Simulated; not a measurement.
**ZrSeBr2: from a guess to a relaxed structure**

The task: take a trial cell of ZrSeBr2 to zero force and stress.

Program: an electronic-structure code. Level of theory: DFT PBE, scalar-relativistic, plane waves, PAW. These are calculated values, not measurements.

**1. The system as given**

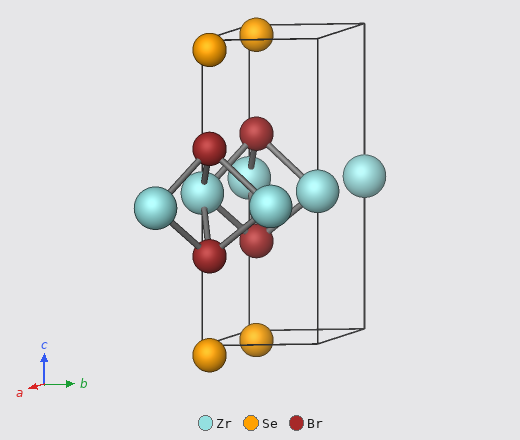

Start, viewed slightly off an axis; zirconium light teal, selenium orange, bromine red. 2×1×1 cells are drawn. Atoms on the faces are drawn again on the opposite ones.

Structure file:

```cif
data_structure
_symmetry_space_group_name_H-M 'P-6m2'
_symmetry_Int_Tables_number 187
_cell_length_a 3.5922
_cell_length_b 3.5922
_cell_length_c 9.5666
_cell_angle_alpha 90.000
_cell_angle_beta 90.000
_cell_angle_gamma 120.000
_cell_volume 106.91
loop_
_atom_site_label
_atom_site_type_symbol
_atom_site_symmetry_multiplicity
_atom_site_Wyckoff_symbol
_atom_site_fract_x
_atom_site_fract_y
_atom_site_fract_z
_atom_site_occupancy
Zr1 Zr 1 b 0.00000 0.00000 0.50000 1
Se1 Se 1 e 0.66667 0.33333 0.00000 1
Br1 Br 2 i 0.66667 0.33333 0.67589 1
```

A structure generator made this guess: species swapped into a database cell of TaInS2 (P-6m2, No. 187), with Zr on the Ta sites, Se on the In sites and Br on the S sites. Its size is a rough estimate.

**2. A first look at the guess**

input.yaml

```yaml
crystal:
  lattice:
    - [3.59218996, 0.0, 0.0]
    - [-1.79609498, 3.11092776, 0.0]
    - [0.0, 0.0, 9.56661056]
  atoms:
    - { symbol: Zr, position: [0.0, 0.0, 0.5] }
    - { symbol: Se, position: [0.66666667, 0.33333333, 0.0] }
    - { symbol: Br, position: [0.66666667, 0.33333333, 0.67589176] }
    - { symbol: Br, position: [0.66666667, 0.33333333, 0.32410824] }
basis:
  ecutwfc: 420
kpoints:
  mp_grid: { grid: [6, 6, 2] }
hamiltonian:
  xc: pbe
scf:
  occupations: { method: gaussian, width: 0.1 }
  lower_state_search: "off"
output:
  forces: true
  stress: true
  eigenvalues: true
```

Launch:

```console
$ dft run input.yaml --threads 1 --pin off --max-ram 2048MiB --backend cpu --events-out ev --progress --plain --runs-dir out
```

The program printed (excerpt; [...] marks lines left out):

```text
Warning: RAYON_NUM_THREADS=1 ignored (pool sized by the plan → 1); use --threads N
[...]
Pseudopotentials: kind: paw
Pseudopotential: Zr, paw, valence charge 12, recommended cutoff 420 eV (normal), Zr.paw
Pseudopotential: Se, paw, valence charge 16, recommended cutoff 420 eV (normal), Se.paw
Pseudopotential: Br, paw, valence charge 7, recommended cutoff 420 eV (normal), Br.paw
Functional definition: PBE
[...]
Crystal: 4 atoms, lattice volume = 106.907 Å³
Basis set: ecut = 420 eV, 2047 PW (Γ), exchange–correlation on 50×50×128 points (8 copies of the dense FFT grid, shifted against one another)
Bands: 26, of which v1, the nominal top of the filled ones, is band 21 counted from 1 (20 counted from 0)
[...]
SCF converged after 10 iterations
Free energy (F): -15221.251772 eV
[...]
E sigma→0 (E₀):  -15221.238934 eV
Entropy (-TS):   -0.025676 eV (-6.419 meV/atom)
Fermi energy:    7.539736 eV
[...]
--- Forces (eV/Å), atoms counted from 1 ---
  atom   1  Zr    -0.00000000     0.00000000     0.00000000
  atom   2  Se     0.00000000    -0.00000000     0.00000000
  atom   3  Br    -0.00000000     0.00000000     0.69140063
  atom   4  Br     0.00000000     0.00000000    -0.69140063
[...]
--- Stress (GPa, compression-positive) ---
       -1.560646       0.000000       0.000000
        0.000000      -1.560646       0.000000
        0.000000       0.000000      11.115233
  P = ⅓ Tr σ = 2.6646 GPa (26.646 kbar)
--- Band table (eV; the first three rows and the last of 14) ---
[... band rows left out ...]
[...]
```

Run time: 2 s. Hardware: 1 thread of Intel Xeon 6975P-C (Granite Rapids), shared host; peak memory 0.41 GiB.

Read-out: pressure 2.7 GPa, largest force 0.69 eV/Å, gap on this mesh none (metal). A guess like this is first relaxed loosely on the coarse mesh.

**3. A loose first relaxation**

input.yaml, as its differences from that of step 2:

```diff
@@ -23 +23,6 @@
   eigenvalues: true
+relax:
+  adjacent_minimum: "off"
+  f_tol: 0.04
+  max_steps: 70
+  cell: { stress_tol: 0.4 }
```

Launch:

```console
$ dft run input.yaml --threads 1 --pin off --max-ram 2048MiB --backend cpu --events-out ev --progress --plain --runs-dir out
```

The program printed:

```text
Warning: RAYON_NUM_THREADS=1 ignored (pool sized by the plan → 1); use --threads N
Engine: dft, x86_64-unknown-linux-gnu
[... 5 set-up lines as earlier in the session ...]
  parameter kappa = 0.804
  parameter beta = 0.06672455060314922
  exchange = pbe_x(kappa = kappa, mu = beta*pi^2/3)
  correlation = pbe_c(beta = beta)
Crystal: 4 atoms, lattice volume = 106.907 Å³
Basis set: ecut = 420 eV, 2047 PW (Γ), exchange–correlation on 50×50×128 points (8 copies of the dense FFT grid, shifted against one another)
Bands: 26, of which v1, the nominal top of the filled ones, is band 21 counted from 1 (20 counted from 0)
Symmetry: 12 space group operations
Space group: P-6m2 (ITA 187), of the structure as read, at distance tolerance 4.7e-5 Å
k-points: 14 of 72 (time reversal used)
Non-local potential: Zr, projectors of the file, l = 0: 3, l = 1: 2, l = 2: 2, l = 3: 2
Non-local potential: Se, projectors of the file, l = 0: 2, l = 1: 2, l = 2: 3, l = 3: 1
Non-local potential: Br, projectors of the file, l = 0: 2, l = 1: 2, l = 2: 2
PAW form: soft (Blöchl's): semilocal exchange-correlation on the pseudo side does not see the compensation charge
PAW one-centre angular grid: Zr, 590 points (default); XC on 64 Gauss nodes
PAW one-centre angular grid: Se, 590 points (default); XC on 64 Gauss nodes
PAW one-centre angular grid: Br, 110 points (default); XC on 64 Gauss nodes
Initial density: superposition of atomic densities (neutral atoms: chi_scale 0, normalization atom), corrected by the library's trained network
Initial wavefunctions: pseudopotential atomic-orbital guess
Functional: x = pbe(κ = 0.804, μ = 0.2195149727645171), c = pbe(β = 0.06672455060314922)
SCF iter   1: F=—  HF=-15221.309540 eV  |F-HF|=—  |Δ(HF+E_count)|=         —  Δρ=1.07e-2  dr2=1.18e0  ethr=1.77e-3  ⟨swp⟩=6.0  Hψ=1705  notcnv=0
preconditioner: auto → LDOS  [metal: Δε(μ)=0.074 eV  Ē_g=8.742 eV  σ=0.100 eV  W_gap=0.40  n_scr=24 (ndim 8)  ℏωp=17.6 eV  f_vac=0.045  D(μ)=5.88/eV (n_scr^D=50)  β→1.0]
SCF iter   2: F=—  HF=-15221.264837 eV  |F-HF|=—  |Δ(HF+E_count)|=   4.47e-2  Δρ=4.73e-3  dr2=1.41e-1  ethr=1.77e-3  ⟨swp⟩=1.1  Hψ=478  notcnv=0  defer=1
SCF iter   3: F=—  HF=-15221.256849 eV  |F-HF|=—  |Δ(HF+E_count)|=   7.99e-3  Δρ=2.77e-3  dr2=6.15e-2  ethr=3.37e-4  ⟨swp⟩=1.1  Hψ=359  notcnv=0  defer=4
SCF iter   4: F=—  HF=-15221.252860 eV  |F-HF|=—  |Δ(HF+E_count)|=   3.99e-3  Δρ=1.35e-3  dr2=1.18e-2  ethr=1.46e-4  ⟨swp⟩=1.1  Hψ=359  notcnv=0  defer=4
SCF iter   5: F=—  HF=-15221.251844 eV  |F-HF|=—  |Δ(HF+E_count)|=   1.02e-3  Δρ=4.38e-4  dr2=2.84e-4  ethr=2.81e-5  ⟨swp⟩=1.0  Hψ=358  notcnv=0  defer=4
SCF iter   6: F=—  HF=-15221.251763 eV  |F-HF|=—  |Δ(HF+E_count)|=   8.11e-5  Δρ=1.12e-4  dr2=2.27e-5  ethr=6.75e-7  ⟨swp⟩=2.1  Hψ=593  notcnv=0  defer=4
SCF iter   7: F=—  HF=-15221.251772 eV  |F-HF|=—  |Δ(HF+E_count)|=   9.42e-6  Δρ=3.38e-5  dr2=2.98e-6  ethr=5.41e-8  ⟨swp⟩=2.1  Hψ=636  notcnv=0  defer=4
SCF iter   8: F=—  HF=-15221.251772 eV  |F-HF|=—  |Δ(HF+E_count)|=   1.38e-7  Δρ=1.83e-5  dr2=2.38e-6  ethr=7.09e-9  ⟨swp⟩=2.0  Hψ=633  notcnv=0  defer=4
SCF iter   9: F=—  HF=-15221.251772 eV  |F-HF|=—  |Δ(HF+E_count)|=   1.29e-7  Δρ=6.89e-6  dr2=2.85e-7  ethr=5.67e-9  ⟨swp⟩=1.0  Hψ=358  notcnv=0  defer=4
SCF iter  10: F=-15221.251772 eV  HF=-15221.251772 eV  |F-HF|=4.11e-9  |Δ(HF+E_count)|=   1.36e-8  Δρ=1.33e-6  dr2=5.36e-9  ethr=2.38e-10  ⟨swp⟩=5.4  Hψ=1231  notcnv=0
SCF 1 converged in 10 iterations: F = -15221.251772 eV  dr2 = 5.36e-9
relax step   1: F+E_penalty+E_count = -15221.25177215 eV  Δ(F+E_penalty+E_count) = +0.000e0 eV  max|allowed force component| = 6.914e-1 eV/Å  Δτ_max = 0.0000 Å  P = +2.665 GPa  Ω = 106.907 Å³  (10 SCF iters, dr2 threshold 1.00e-7 eV, accepted)
Crystal: 4 atoms, lattice volume = 108.600 Å³
Basis set: ecut = 420 eV, 2091 PW (Γ), exchange–correlation on 50×50×128 points (8 copies of the dense FFT grid, shifted against one another)
Initial density: handed on by an earlier stage of this run
Initial wavefunctions: those handed on with the density
iter 1 solved again at ethr=1.60e-3 eV; its pass at ethr=3.10e-3 eV (dr2=6.70e-1 eV) is discarded
SCF iter   1: F=—  HF=-15221.603716 eV  |F-HF|=—  |Δ(HF+E_count)|=         —  Δρ=8.74e-3  dr2=6.75e-1  ethr=1.60e-3  ⟨swp⟩=1.0  Hψ=2215  notcnv=0
preconditioner: auto → LDOS  [metal: Δε(μ)=0.073 eV  Ē_g=8.376 eV  σ=0.100 eV  W_gap=0.39  n_scr=24 (ndim 8)  ℏωp=17.5 eV  f_vac=0.041  D(μ)=4.03/eV (n_scr^D=38)  β→1.0]
SCF iter   2: F=—  HF=-15221.569694 eV  |F-HF|=—  |Δ(HF+E_count)|=   3.40e-2  Δρ=9.48e-3  dr2=1.45e-1  ethr=1.60e-3  ⟨swp⟩=2.0  Hψ=440  notcnv=0
SCF iter   3: F=—  HF=-15221.549070 eV  |F-HF|=—  |Δ(HF+E_count)|=   2.06e-2  Δρ=2.87e-3  dr2=8.53e-2  ethr=3.45e-4  ⟨swp⟩=2.0  Hψ=593  notcnv=0
SCF iter   4: F=—  HF=-15221.545646 eV  |F-HF|=—  |Δ(HF+E_count)|=   3.42e-3  Δρ=1.42e-3  dr2=1.92e-2  ethr=2.03e-4  ⟨swp⟩=1.0  Hψ=358  notcnv=0
SCF iter   5: F=—  HF=-15221.544514 eV  |F-HF|=—  |Δ(HF+E_count)|=   1.13e-3  Δρ=3.53e-4  dr2=2.16e-4  ethr=4.57e-5  ⟨swp⟩=1.6  Hψ=367  notcnv=0
SCF iter   6: F=—  HF=-15221.544476 eV  |F-HF|=—  |Δ(HF+E_count)|=   3.81e-5  Δρ=2.02e-4  dr2=1.16e-4  ethr=5.15e-7  ⟨swp⟩=2.0  Hψ=633  notcnv=0
SCF iter   7: F=—  HF=-15221.544481 eV  |F-HF|=—  |Δ(HF+E_count)|=   5.29e-6  Δρ=1.16e-4  dr2=4.89e-5  ethr=2.76e-7  ⟨swp⟩=1.0  Hψ=358  notcnv=0
SCF iter   8: F=—  HF=-15221.544480 eV  |F-HF|=—  |Δ(HF+E_count)|=   1.57e-6  Δρ=6.35e-5  dr2=1.63e-5  ethr=1.16e-7  ⟨swp⟩=1.0  Hψ=358  notcnv=0
SCF iter   9: F=—  HF=-15221.544479 eV  |F-HF|=—  |Δ(HF+E_count)|=   7.60e-7  Δρ=1.36e-5  dr2=7.43e-7  ethr=3.88e-8  ⟨swp⟩=1.9  Hψ=409  notcnv=0
SCF iter  10: F=-15221.544479 eV  HF=-15221.544479 eV  |F-HF|=5.50e-9  |Δ(HF+E_count)|=   1.13e-9  Δρ=2.12e-6  dr2=6.34e-9  ethr=9.52e-10  ⟨swp⟩=6.4  Hψ=1511  notcnv=0
SCF 2 converged in 10 iterations: F = -15221.544479 eV  dr2 = 6.34e-9
relax step   2: F+E_penalty+E_count = -15221.54447889 eV  Δ(F+E_penalty+E_count) = -2.927e-1 eV  max|allowed force component| = 5.259e-1 eV/Å  Δτ_max = 0.0851 Å  P = -1.144 GPa  Ω = 108.600 Å³  energy of the carried Pulay correction = -1.515e-4 eV  (10 SCF iters, dr2 threshold 4.00e-7 eV, accepted)
Crystal: 4 atoms, lattice volume = 108.341 Å³
Basis set: ecut = 420 eV, 2099 PW (Γ), exchange–correlation on 50×50×128 points (8 copies of the dense FFT grid, shifted against one another)
iter 1 solved again at ethr=9.86e-5 eV; its pass at ethr=3.10e-3 eV (dr2=4.14e-2 eV) is discarded
SCF iter   1: F=—  HF=-15221.772559 eV  |F-HF|=—  |Δ(HF+E_count)|=         —  Δρ=5.52e-3  dr2=4.05e-2  ethr=9.86e-5  ⟨swp⟩=1.3  Hψ=2305  notcnv=0
preconditioner: auto → LDOS  [metal: Δε(μ)=0.030 eV  Ē_g=8.455 eV  σ=0.100 eV  W_gap=0.17  n_scr=24 (ndim 8)  ℏωp=17.5 eV  f_vac=0.067  D(μ)=3.50/eV (n_scr^D=38)  β→1.0]
SCF iter   2: F=—  HF=-15221.765962 eV  |F-HF|=—  |Δ(HF+E_count)|=   6.60e-3  Δρ=4.68e-3  dr2=1.34e-1  ethr=9.63e-5  ⟨swp⟩=2.0  Hψ=520  notcnv=0  recentre
SCF iter   3: F=—  HF=-15221.759490 eV  |F-HF|=—  |Δ(HF+E_count)|=   6.47e-3  Δρ=1.53e-3  dr2=4.91e-3  ethr=9.63e-5  ⟨swp⟩=2.0  Hψ=651  notcnv=0
SCF iter   4: F=—  HF=-15221.758608 eV  |F-HF|=—  |Δ(HF+E_count)|=   8.82e-4  Δρ=2.86e-4  dr2=4.98e-4  ethr=1.17e-5  ⟨swp⟩=2.0  Hψ=603  notcnv=0
SCF iter   5: F=—  HF=-15221.758553 eV  |F-HF|=—  |Δ(HF+E_count)|=   5.53e-5  Δρ=1.46e-4  dr2=2.81e-5  ethr=1.19e-6  ⟨swp⟩=2.4  Hψ=620  notcnv=0
SCF iter   6: F=—  HF=-15221.758491 eV  |F-HF|=—  |Δ(HF+E_count)|=   6.24e-5  Δρ=4.23e-5  dr2=5.17e-6  ethr=6.68e-8  ⟨swp⟩=2.0  Hψ=636  notcnv=0
SCF iter   7: F=—  HF=-15221.758491 eV  |F-HF|=—  |Δ(HF+E_count)|=   2.18e-7  Δρ=2.18e-5  dr2=2.39e-6  ethr=1.23e-8  ⟨swp⟩=2.3  Hψ=629  notcnv=0
SCF iter   8: F=-15221.758490 eV  HF=-15221.758491 eV  |F-HF|=2.37e-7  |Δ(HF+E_count)|=   1.68e-7  Δρ=6.42e-6  dr2=2.67e-7  ethr=9.52e-10  ⟨swp⟩=5.0  Hψ=1551  notcnv=0
SCF 3 converged in 8 iterations: F = -15221.758490 eV  dr2 = 2.67e-7
relax step   3: F+E_penalty+E_count = -15221.75849049 eV  Δ(F+E_penalty+E_count) = -2.140e-1 eV  max|allowed force component| = 2.094e-1 eV/Å  Δτ_max = 0.0667 Å  P = -0.130 GPa  Ω = 108.341 Å³  energy of the carried Pulay correction = -1.285e-4 eV  (8 SCF iters, dr2 threshold 4.00e-7 eV, accepted)
[... 13 lines left out ...]
relax step   4: F+E_penalty+E_count = -15221.83040428 eV  Δ(F+E_penalty+E_count) = -7.191e-2 eV  max|allowed force component| = 8.124e-2 eV/Å  Δτ_max = 0.0692 Å  P = +0.804 GPa  Ω = 109.731 Å³  energy of the carried Pulay correction = -2.514e-4 eV  (8 SCF iters, dr2 threshold 4.00e-7 eV, accepted)
[... 15 lines left out ...]
relax step   5: F+E_penalty+E_count = -15221.84145380 eV  Δ(F+E_penalty+E_count) = -1.105e-2 eV  max|allowed force component| = 8.349e-2 eV/Å  Δτ_max = 0.0440 Å  P = -0.343 GPa  Ω = 114.445 Å³  energy of the carried Pulay correction = -6.569e-4 eV  (11 SCF iters, dr2 threshold 4.00e-7 eV, accepted)
[... 12 lines left out ...]
relax step   6: F+E_penalty+E_count = -15221.84300614 eV  Δ(F+E_penalty+E_count) = -1.552e-3 eV  max|allowed force component| = 8.506e-3 eV/Å  Δτ_max = 0.0032 Å  P = +0.009 GPa  Ω = 113.550 Å³  energy of the carried Pulay correction = -5.813e-4 eV  (7 SCF iters, dr2 threshold 4.00e-7 eV, accepted)
Basis set: ecut = 420 eV, 2185 PW (Γ), exchange–correlation on 48×48×160 points (8 copies of the dense FFT grid, shifted against one another)
Initial wavefunctions: pseudopotential atomic-orbital guess (no wavefunctions were taken with the density)
iter 1 solved again at ethr=2.10e-7 eV; its pass at ethr=3.10e-3 eV (dr2=8.80e-5 eV) is discarded
SCF iter   1: F=—  HF=-15221.841775 eV  |F-HF|=—  |Δ(HF+E_count)|=         —  Δρ=6.41e-4  dr2=3.08e-5  ethr=2.10e-7  ⟨swp⟩=3.7  Hψ=2900  notcnv=0
preconditioner: auto → LDOS  [metal: Δε(μ)=0.060 eV  Ē_g=8.526 eV  σ=0.100 eV  W_gap=0.32  n_scr=26 (ndim 8)  ℏωp=17.1 eV  f_vac=0.105  D(μ)=3.22/eV (n_scr^D=26)  β→1.0]
SCF iter   2: F=—  HF=-15221.850264 eV  |F-HF|=—  |Δ(HF+E_count)|=   8.49e-3  Δρ=4.69e-5  dr2=4.83e-6  ethr=7.34e-8  ⟨swp⟩=2.0  Hψ=642  notcnv=0
SCF iter   3: F=—  HF=-15221.850245 eV  |F-HF|=—  |Δ(HF+E_count)|=   1.86e-5  Δρ=2.88e-5  dr2=3.16e-7  ethr=1.15e-8  ⟨swp⟩=2.0  Hψ=641  notcnv=0
SCF iter   4: F=—  HF=-15221.850259 eV  |F-HF|=—  |Δ(HF+E_count)|=   1.36e-5  Δρ=5.91e-6  dr2=2.56e-8  ethr=7.52e-10  ⟨swp⟩=2.0  Hψ=641  notcnv=0
SCF iter   5: F=—  HF=-15221.850259 eV  |F-HF|=—  |Δ(HF+E_count)|=   3.60e-7  Δρ=1.75e-6  dr2=6.29e-9  ethr=6.10e-12  ⟨swp⟩=7.0  Hψ=1667  notcnv=0
SCF iter   6: F=-15221.850259 eV  HF=-15221.850259 eV  |F-HF|=1.94e-9  |Δ(HF+E_count)|=   4.08e-9  Δρ=7.45e-7  dr2=2.14e-9  ethr=6.10e-12  ⟨swp⟩=5.0  Hψ=1216  notcnv=0
SCF 7 converged in 6 iterations: F = -15221.850259 eV  dr2 = 2.14e-9
relax step   7: F+E_penalty+E_count = -15221.85025916 eV  Δ(F+E_penalty+E_count) = -7.253e-3 eV  max|allowed force component| = 7.343e-3 eV/Å  Δτ_max = 0.0000 Å  P = +0.115 GPa  Ω = 113.550 Å³  stress off target by 3.43e-1 GPa  SCF on the basis re-selected at this cell (its energy is not comparable with the rows above)  (6 SCF iters)
basis re-selected at this cell: Δ(F+E_penalty+E_count) = -7.253e-3 eV, ΔP = +0.107 GPa vs the last step (what re-selecting the basis moved, of the pressure what is left beyond the Pulay correction that the steps carried, after the strain that the cell walked since its last selection, with what the two solves' SCF thresholds leave and, on support functions, any second-order correction that the steps lacked; it is no measure of the basis error at this ecutwfc). The dense FFT grid was sized anew with the basis: this SCF ran on 24×24×80 points, the steps before it on 25×25×64, so part of this shift can come from that change (see relax.cell in the input reference). This SCF's stress stands 3.43e-1 GPa from its target on what of the cell is left free (relax.cell.stress_tol is 4.00e-1 GPa) and its largest allowed force component is 7.34e-3 eV/Å (relax.f_tol is 4.00e-2 eV/Å): within both
SCF converged after 6 iterations
Free energy (F): -15221.850259 eV
Harris-Foulkes:  -15221.850259 eV  (|F-HF|=1.94e-9)
Internal energy: -15221.834189 eV  (E = F + TS)
E sigma→0 (E₀):  -15221.842224 eV
Entropy (-TS):   -0.016071 eV (-4.018 meV/atom)
Fermi energy:    6.407872 eV
--- Per-component energies (eV) ---
  E_band       = -611.047764
  E_kinetic    = 716.561203
  E_local      = -4371.503449  (includes V_loc(G=0)·N_el)
  E_nonlocal   = -373.570734
  E_hartree    = 1899.255394
  E_xc         = -793.085322
  E_vxc        = -494.043063  (∫ρ·V_xc dr)
  E_paw        = -9359.982236  (= ΣΔE_a)
  E_vpaw       = 112.997151  (= ΣTr[D̂ρ^β])
  E_aug_tail   = -0.000575  (compensation charges beyond the density's cutoff)
  E_ewald      = -2939.508469
  E_smearing   = -0.016071  (= −TS)
  E_closure    = 0.000000  (closes the sum)
  Σ components = -15221.850259   (vs F -15221.850259, Δ=0.00e0)
--- Forces (eV/Å), atoms counted from 1 ---
  atom   1  Zr    -0.00000000     0.00000000     0.00000000
  atom   2  Se     0.00000000    -0.00000000     0.00000000
  atom   3  Br    -0.00000000     0.00000000     0.00734348
  atom   4  Br    -0.00000000     0.00000000    -0.00734348
  max |Σ_I F_I| component: 7.94e-17 eV/Å
--- Stress (GPa, compression-positive) ---
        0.001572       0.000000      -0.000000
        0.000000       0.001572       0.000000
       -0.000000       0.000000       0.343317
  P = ⅓ Tr σ = 0.1155 GPa (1.155 kbar)
--- Band table (eV; the first three rows and the last of 14) ---
  k-point 0: bands = ["-42.6710", "-41.0376", "-41.0376", "-40.8379", "-40.8379", "-40.7725", "-20.9094", "-20.4897", "-20.4897", "-10.4308", "-9.9364", "-5.9495", "0.1959", "2.1349", "3.7322", "3.7322", "4.0282", "4.0282", "5.0309", "5.9833", "8.1199", "8.1199", "8.3224", "8.3224", "9.0042", "9.0042"]
  k-point 1: bands = ["-42.6710", "-41.0376", "-41.0376", "-40.8379", "-40.8379", "-40.7725", "-20.9095", "-20.4897", "-20.4897", "-10.4304", "-9.9370", "-5.9484", "0.1554", "2.2829", "3.7323", "3.7323", "4.0280", "4.0280", "4.6607", "6.2496", "8.1287", "8.1287", "8.3118", "8.3118", "9.0059", "9.0059"]
  k-point 2: bands = ["-42.6592", "-41.0375", "-41.0370", "-40.8381", "-40.8379", "-40.7721", "-20.8769", "-20.6156", "-20.5167", "-10.1920", "-9.8246", "-5.6928", "0.5677", "2.0134", "2.4983", "3.1025", "3.6184", "3.7094", "5.2601", "6.0539", "6.7050", "7.8032", "7.9616", "8.4079", "8.9798", "9.3707"]
  k-point 13: bands = ["-42.6173", "-41.0361", "-41.0361", "-40.8384", "-40.8384", "-40.7710", "-20.8571", "-20.7934", "-20.7617", "-9.3647", "-9.2395", "-4.5347", "0.6214", "0.8304", "1.2954", "1.7275", "1.7393", "2.2852", "4.4682", "4.4742", "6.4553", "6.9078", "8.8700", "9.2570", "9.5370", "10.6466"]
--- Relaxed structure (6 steps of the walk, 6 accepted, 1 SCFs on fresh bases) ---
  F+E_penalty+E_count = -15221.85025916 eV   max|allowed force component| = 7.343e-3 eV/Å   (the final SCF, on the basis selected at the relaxed cell)
  cell:  # Å, volume = 113.5500 Å³
    - [3.4036480196415466, 1.5548651582473647e-33, 0.0]
    - [-1.7018240098207733, 2.947645650550175, 0.0]
    - [0.0, 0.0, 11.317935532611024]
  atoms:
    - { symbol: Zr, position: [-4.6259292830578285e-17, 9.251858400679536e-18, 0.5] }
    - { symbol: Se, position: [0.6666666666666666, 0.3333333333333334, 0.0] }
    - { symbol: Br, position: [0.6666666666666666, 0.3333333333333334, 0.6663250068009224] }
    - { symbol: Br, position: [0.6666666666666666, 0.3333333333333334, 0.3336749931990775] }
```

Run time: 15 s. Hardware: 1 thread of Intel Xeon 6975P-C (Granite Rapids), shared host; peak memory 0.43 GiB.

Step by step:

| step | energy from step 1 (eV/cell) | largest force component (eV/Å) | pressure (GPa) | volume (Å³) |
| --- | --- | --- | --- | --- |
| 1 | 0.0000 | 0.6914 | 2.66 | 106.91 |
| 2 | -0.2927 | 0.5259 | -1.14 | 108.60 |
| 3 | -0.5067 | 0.2094 | -0.13 | 108.34 |
| 4 | -0.5786 | 0.0812 | 0.80 | 109.73 |
| 5 | -0.5897 | 0.0835 | -0.34 | 114.44 |
| 6 | -0.5912 | 0.0085 | 0.01 | 113.55 |
| 7 | -0.5985 | 0.0073 | 0.12 | 113.55 |

Step 1 is the start. Step 7 repeats the geometry before it on a plane-wave basis chosen anew for that cell, so its energy need not be comparable with the rows above.

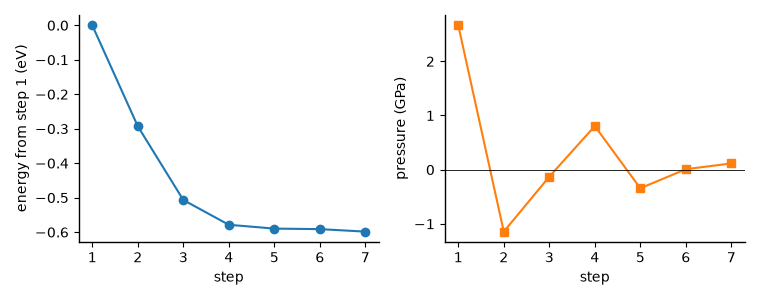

Energy and pressure along the relaxation.

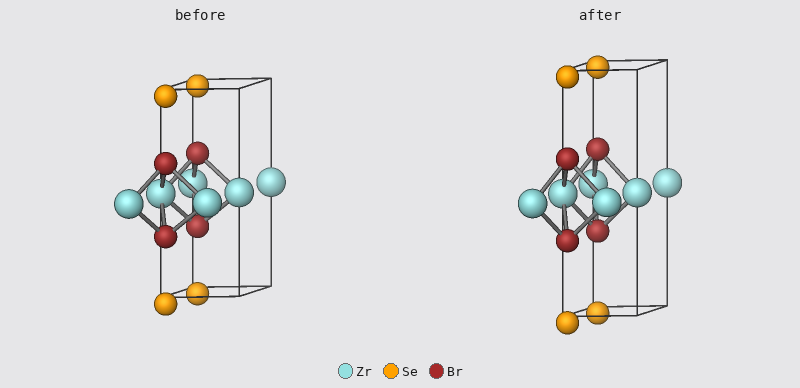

The structure before (left) and after (right) the relaxation, drawn at the same scale.

|  | before | after | change |
| --- | --- | --- | --- |
| a (Å) | 3.592 | 3.404 | -5.2 % |
| b (Å) | 3.592 | 3.404 | -5.2 % |
| c (Å) | 9.567 | 11.318 | +18.3 % |
| volume (Å³/atom) | 26.73 | 28.39 | +6.2 % |
| shortest distance (Å) | 2.671 | 2.721 | +1.9 % |
| space group (0.01 Å) | P-6m2 | P-6m2 | same |

Forces and stress were held to the start's 12 operations: a distortion of lower symmetry was not tested.

(Part 1 of 2 ends here.)
